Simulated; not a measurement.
# AlN (F-43m): Hf_Al, q = 0, part 2 of 2

Aim: the structure, spin and electronic states of Hf_Al in AlN (F-43m) with charge 0. The model is a cell of 54 host atoms with 1 Al taken out and 1 Hf put in.

Plane-wave PAW DFT, r2SCAN; relaxation and single points of a defect supercell.

So far: The structure; Relaxation, r2SCAN.

### 2. Relaxation, r2SCAN (continued)

Level of this step: plane-wave PAW DFT, r2SCAN; relaxation of all atoms of a defect supercell; PAW set soft_1.

The steps of the relaxation:

```
step  energy less that of the first step (eV)  largest force component (eV/Å)
   1                                   0.0000                          5.0078
   2                                  -2.1410                          1.1646
   3                                  -2.3753                          0.8759
   4                                  -2.6003                          0.1679
   5                                  -2.6120                          0.0432
   6                                  -2.6127                          0.0171
```

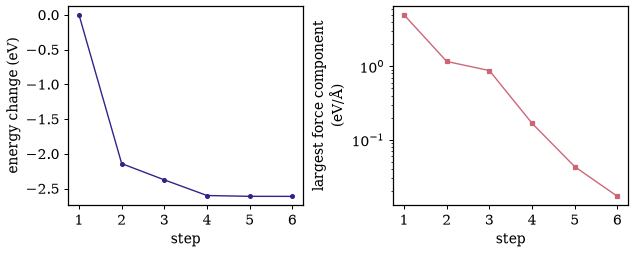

Energy and largest force along the relaxation.

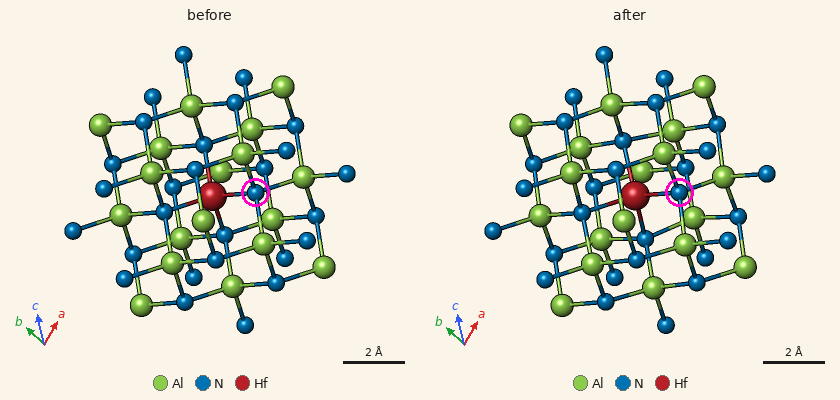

Before and after: the atoms that start within 5 Å of the centre. N30, which moves most, is ringed if it is among them.

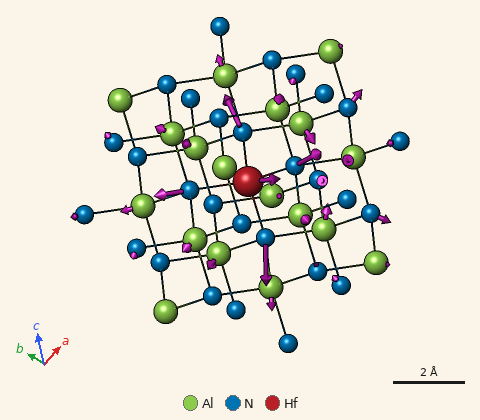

Displacements in the relaxation from the typed sites near the centre, exaggerated; the longest in the cell stands for 0.16 Å.

The atoms that moved most (Å, from the sites as typed, ahead of the random displacement):

| atom | dx | dy | dz | length |
| --- | --- | --- | --- | --- |
| N30 | -0.068 | 0.079 | -0.123 | 0.161 |
| N34 | -0.068 | -0.123 | 0.078 | 0.161 |
| N36 | 0.120 | 0.067 | 0.067 | 0.153 |
| N18 | 0.067 | -0.070 | -0.069 | 0.119 |
| Hf35 | -0.053 | 0.045 | 0.044 | 0.082 |
| Al53 | -0.059 | -0.024 | -0.023 | 0.067 |
| Al47 | 0.020 | -0.020 | 0.055 | 0.062 |
| Al51 | 0.021 | 0.054 | -0.021 | 0.062 |

The largest force component ends at 0.0171 eV/Å, within the tolerance of 0.02 eV/Å. The energy fell by 2.61 eV, counted from the randomly displaced start.

Neighbours of Hf35 at the end:

```
atom  distance (Å)
 N30         2.020
 N34         2.021
 N36         2.022
 N18         2.092
Al47         2.992
Al51         2.992
Al53         2.994
Al29         3.135
Al33         3.136
Al25         3.142
Al31         3.142
Al23         3.142
Al21         3.142
```

### 3. Single point on the relaxed structure

The relaxed structure is kept and the sampling changed to a 2×2×2 shifted mesh. This run also reports how far each state near the gap is spread, and the spin density at the nuclei.

The sampling is now a 2×2×2 shifted mesh.

File q0_M1.point/input.yaml:

```yaml
crystal:
  checkpoint: "../q0_M1.relax.run"
  host: checkpoint
basis:
  ecutwfc: 500
  xc_grid: 2
hamiltonian:
  xc: r2scan
  pseudopotentials: { kind: paw, paw: { folder: soft_1 } }
kpoints:
  mp_grid: { grid: [2, 2, 2], shift: [0.5, 0.5, 0.5] }
magnetization:
  spin_polarized: true
  initial_magnetization: 1
  spin_locking: { lock_magnetization: hard }
scf:
  occupations: { method: fermi_dirac, width: 0.01 }
  max_iter: 60
output:
  forces: true
  eigenvalues: true
  charged_corrections:
    epsilon: 4.64
    static_epsilon: 8.51
    defect_position: [0.333333, 0.666667, 0.666667]
  eigenstates: { localisation: true }
  populations: true
  efg: {}
checkpoint:
  read: "../q0_M1.relax.run"
  write: "../q0_M1.point.run"
  compress: false
  write_wavefunctions: false
  write_every: 100000
```

Command:

```bash
dft run input.yaml --threads 4 --pin off --max-ram 7536MiB --backend cpu --events-out ev --progress --plain --runs-dir out
```

Numbers of over 12 decimals in the logs are rounded to 6 here.

Log:

```text
[...]
crystal.checkpoint: the structure is that of <dir>, a `relax` run, at its step 6: its result, under r2scan at a charge of 0 e; 54 atoms read, 0 with a starting moment; crystal.structure_sha256 for this input is
Hf: output.efg is read without spin–orbit coupling, which moves field gradients at and beside such atoms by some per cent and up to a factor of two; PAW files take it under magnetization.noncollinear and magnetization.spin_orbit
[...]
Crystal: 54 atoms, lattice volume = 563.102 Å³
Basis set: ecut = 500 eV, 14331 PW (Γ), exchange–correlation on 144×144×144 points (8 copies of the dense FFT grid, shifted against one another)
Bands: 174, of which v1, the nominal top of the filled ones, is band 120 counted from 1 (119 counted from 0)
Symmetry: 1 space group operations
[...]
k-points: 4 of 8 (time reversal used)
[...]
Stability of the state it starts from, as read at its close in the collinear treatment: not read, because the mixer in use, unlike msr1, does not test its closes by its own steps (another_mixer); its run was given moments
Starting moments: Σ|m| = 1 μB on 54 of 54 sites; this step starts from the density that it was given
[...]
SCF iter  11: F=-40258.799791 eV  HF=-40258.799791 eV  |F-HF|=1.08e-9  |Δ(HF+E_count)|=   5.56e-9  Δρ=8.51e-7 (↑8.31e-7 ↓8.51e-7)  dr2=9.27e-9  dr2_τ=1.28e-10  dr2_m=2.01e-10  M=1.000 μB ∫|m|=1.069 μB  ethr=1.49e-11  ⟨swp⟩=2.5  Hψ=2428  notcnv=0
SCF 1 converged in 11 iterations: F = -40258.799791 eV  dr2 = 9.27e-9
[...]
this state was not tested for a lower state beside it, because the mixer in use, unlike msr1, does not test its closes by its own steps (another_mixer; see scf.mixing.algorithm and scf.lower_state_search)
SCF converged after 11 iterations
Magnetization: 1.0000 μB (120.0000 up, 119.0000 down)
Absolute magnetization: 1.0689 μB (∫|ρ↑−ρ↓|, with the PAW one-centre terms)
[...]
Per-site moments (μB) at R_I (Å): [(0.000470368, 0.778563), (0.00108223, 0.779746), (0.000453574, 0.779101), [... 51 left out ...]
Free energy (F): -40258.799791 eV
[...]
Internal energy: -40258.799791 eV  (E = F + TS)
E sigma→0 (E₀):  -40258.799791 eV
Fermi energy:    11.094313 (↑ 11.221457, ↓ 9.263444) eV
[...]
--- Forces (eV/Å), atoms counted from 1 ---
  atom   1  Al     0.05429873     0.05451610     0.05377053
  atom   2  N     -0.03907489    -0.03318800    -0.03231237
  [... 15 atoms left out ...]
  atom  18  N     -0.10970910     0.08035838     0.06612953
  [... 4 atoms left out ...]
  atom  23  Al     0.04214944    -0.01919059     0.05693552
  [... 6 atoms left out ...]
  atom  30  N     -0.11707850    -0.07652142     0.07253813
  atom  31  Al     0.04074533     0.05311256    -0.01954160
  [... 2 atoms left out ...]
  atom  34  N     -0.10670347     0.08336124    -0.08376824
  atom  35  Hf     0.31751721    -0.22196624    -0.20093954
  atom  36  N     -0.13596898     0.03430883     0.03255093
  [... 10 atoms left out ...]
  atom  47  Al    -0.14600443     0.20857814    -0.15315867
  [... 3 atoms left out ...]
  atom  51  Al    -0.15855413    -0.15348075     0.20979272
  [... 1 atom left out ...]
  atom  53  Al     0.18012088     0.17979419     0.17489793
  [... 1 atom left out ...]
  max |Σ_I F_I| component: 4.10e-3 eV/Å
--- PAW observables at the nuclei: V_zz in 10²¹ V/m², potentials from the cell's mean, atoms counted from 1 ---
  [... 34 lines on atoms farther from the defect left out ...]
  atom  18  N  V_zz =    -1.902452   η = 0.0215   by run symmetry: allowed
            electrostatic potential = -517.064648 V   contact ρ = 1411.608297 e/Å³   contact ρ_s (e/Å³): all electrons +0.145941, valence +0.171503
  [... 8 lines on atoms farther from the defect left out ...]
  atom  23  Al V_zz =    -0.736477   η = 0.6366   by run symmetry: allowed
[...]
atom  30  N  V_zz =    -2.160340   η = 0.1234   by run symmetry: allowed
[...]
atom  31  Al V_zz =    -0.740273   η = 0.6435   by run symmetry: allowed
[...]
atom  34  N  V_zz =    -2.143410   η = 0.1236   by run symmetry: allowed
[...]
atom  35  Hf V_zz =   -12.123630   η = 0.2087   by run symmetry: allowed
[...]
atom  36  N  V_zz =    -2.102431   η = 0.1028   by run symmetry: allowed
[...]
atom  47  Al V_zz =    +0.658618   η = 0.1779   by run symmetry: allowed
[...]
atom  51  Al V_zz =    +0.650998   η = 0.1550   by run symmetry: allowed
[...]
atom  53  Al V_zz =    +0.701965   η = 0.0990   by run symmetry: allowed
[...]
--- Band table (eV; the first three rows and the last of 8) ---
[...]
[... further k-points left out ...]
--- Löwdin populations: 54 sites ---
  site symbol       q [e]    m [muB]
     0     Al      1.8895     0.0050
     1      N      6.0449     0.0019
  [... 15 atoms left out ...]
    17      N      5.9759     0.0440
  [... 4 atoms left out ...]
    22     Al      1.8979     0.0099
  [... 6 atoms left out ...]
    29      N      5.9368     0.0125
    30     Al      1.8978     0.0100
  [... 2 atoms left out ...]
    33      N      5.9373     0.0126
    34     Hf     24.8554     0.2232
    35      N      5.9366     0.0120
  [... 10 atoms left out ...]
    46     Al      1.9497     0.0869
  [... 3 atoms left out ...]
    50     Al      1.9496     0.0870
  [... 1 atom left out ...]
    52     Al      1.9520     0.0901
  [... 1 atom left out ...]
  spilling = 0.007558 (of n_electrons = 239.000000)
```

Run time: 1.9 min. Hardware: 4 threads of Intel Xeon Platinum 8259CL at 2.50GHz (Skylake/Cascade Lake), shared host; peak memory 3.2 GiB.

The column dr2 measures how far the density is from self-consistency, as an energy; F and HF (Harris–Foulkes) agree once it is small.

Under r2SCAN at a 2×2×2 shifted mesh the largest force component on this structure is 0.32 eV/Å, so it isn't at rest in these settings.

From eigenstates.tsv, first k-point; energies on the run's zero. The participation number counts the atoms that a state is spread over, of 54; bands count from 0.

```csv
spin,band,energy (eV),occupation,participation,largest share on,share
down,113,6.821,1.00,27.7,N20,0.08
down,114,6.872,1.00,25.4,N12,0.07
down,115,6.922,1.00,28.9,N54,0.09
down,116,6.973,1.00,24.5,N42,0.08
down,117,7.106,1.00,30.0,N2,0.06
down,118,7.142,1.00,26.1,N54,0.07
down,119,11.969,0.00,23.6,Hf35,0.16
down,120,12.045,0.00,19.5,Hf35,0.19
down,121,12.168,0.00,29.2,Hf35,0.13
down,122,12.448,0.00,51.0,Hf35,0.04
down,123,12.685,0.00,15.5,Hf35,0.22
up,114,6.863,1.00,25.3,N12,0.07
up,115,6.905,1.00,30.0,N54,0.09
up,116,6.962,1.00,24.7,N42,0.08
up,117,7.097,1.00,29.2,N2,0.06
up,118,7.132,1.00,26.3,N54,0.07
up,119,10.819,1.00,12.9,Hf35,0.18
up,120,11.983,0.00,18.5,Hf35,0.19
up,121,12.010,0.00,21.5,Hf35,0.17
up,122,12.321,0.00,35.7,Hf35,0.11
up,123,12.564,0.00,28.6,Hf35,0.14
up,124,12.651,0.00,13.7,Hf35,0.24
```

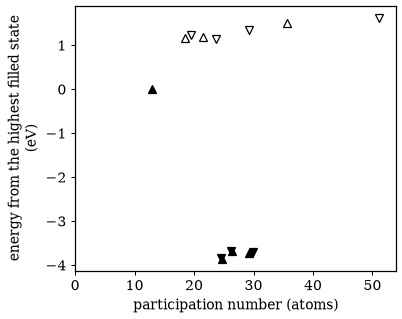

States next to the filling edge at the first k-point: energy against spread. Filled marks are occupied, open marks empty; triangles up and down are the spins.

Under r2SCAN at the first k-point of a 2×2×2 shifted mesh, the highest filled state is spin up, spread over 13 of 54 atoms, and the lowest empty one, 1.15 eV above it, is spin down, spread over 24 of 54 atoms.

Valence electrons by atom (Löwdin), nearest atoms first, with the excess over far atoms of the same element, which can also hold differences between inequivalent host sites (the log counts sites from 0):

```
atom  distance from the centre (Å)  electrons  excess
Hf35                          0.08     24.855       -
 N18                          2.01      5.976  -0.075
 N36                          2.04      5.937  -0.115
 N30                          2.05      5.937  -0.114
 N34                          2.05      5.937  -0.114
Al53                          3.06      1.952   0.062
Al51                          3.06      1.950   0.060
Al47                          3.06      1.950   0.060
```

The largest moments in the atoms' spheres: Hf35 0.06, N46 0.02, N52 0.02, N48 0.02, N18 0.02, N34 0.01 μB.

Isotropic hyperfine couplings from the contact spin densities (Fermi contact term with core polarisation, no dipolar part), the largest:

| atom | isotope | distance from the centre (Å) | contact spin density (e/Å³) | A (MHz) |
| --- | --- | --- | --- | --- |
| Hf35 | 177Hf | 0.08 | 2.07 | 55.7 |
| N46 | 14N | 3.67 | 0.356 | 17.1 |
| N48 | 14N | 3.68 | 0.344 | 16.5 |
| N52 | 14N | 3.68 | 0.344 | 16.5 |
| Al9 | 27Al | 5.35 | 0.0551 | 9.5 |
| Al11 | 27Al | 5.35 | 0.0442 | 7.6 |
| Al15 | 27Al | 5.35 | 0.0442 | 7.6 |
| N18 | 14N | 2.01 | 0.146 | 7.0 |
| N34 | 14N | 2.05 | 0.109 | 5.2 |
| N30 | 14N | 2.05 | 0.109 | 5.2 |

From the caveats of place-levels on the r2SCAN run of this state at a 2×2×2 shifted mesh, each cut to its opening words:

- charge 0 (1 μB): its alignment with the host at atomic sites is doubtful: the mean over the far sites moves by +0.0815 eV from their farther parts to their nearer, more than [...]
- charge 0 (1 μB): flagged: stability check not made

### 4. Summary of results

| Item | Value |
| --- | --- |
| charge | 0 |
| total moment | 1.00 μB, locked in the input |
| energy gained in the first finished relaxation of this state as set up | 2.61 eV, from the randomly displaced start |
| largest displacement from the ideal sites | 0.16 Å |
| neighbours of Hf35 | N 2.02, N 2.02, N 2.02, N 2.09, Al 2.99, Al 2.99, Al 2.99 Å |
| move of Hf35 off its site | 0.08 Å |
| highest filled state at the first k-point | spin up, spread over 13 of 54 atoms |
| lowest empty state at the first k-point | 1.15 eV above it, spin down, spread over 24 of 54 atoms |

What this shows: At charge 0 the cell relaxes by 2.61 eV from its start (a figure that depends in part on that start) in its first finished relaxation; after the last one (r2SCAN) atoms stand up to 0.16 Å from the ideal sites; at the first k-point the highest filled state is spread over 13 of 54 atoms and the lowest empty one lies 1.15 eV above it. place-levels (r2SCAN) holds charge 0 at 1 μB, and puts (+1/0) at 3.85 eV and (0/−1) at 4.37 eV (with band filling) above the valence top, with a gap of 3.92 eV. The energy fell by 2.613 eV from the randomly displaced start; against the sites as typed, N30 ends farthest off, by 0.16 Å. Limits: r2SCAN makes the gap too small and tends to spread out bound carriers; spin–orbit coupling, which can matter with heavy atoms, is left out; force components of up to 0.32 eV/Å remain in a run at the final settings.

[Logs are printed without paths, hosts, clocks, repeated set-up lines and the standing remarks that a program may print on its own settings, such as how far it seeks lower states.]

[Hosts, paths, dates, database ids (printed as entryN), source tags and the programs' standing remarks are cut or masked in the printed files.]

[A defect's name tells the site on which it was built; relaxed atoms can leave that site.]

[For some hosts the program warned that the k-mesh of the response run may be too coarse for force constants and the static dielectric constant; such warnings are not shown here.]
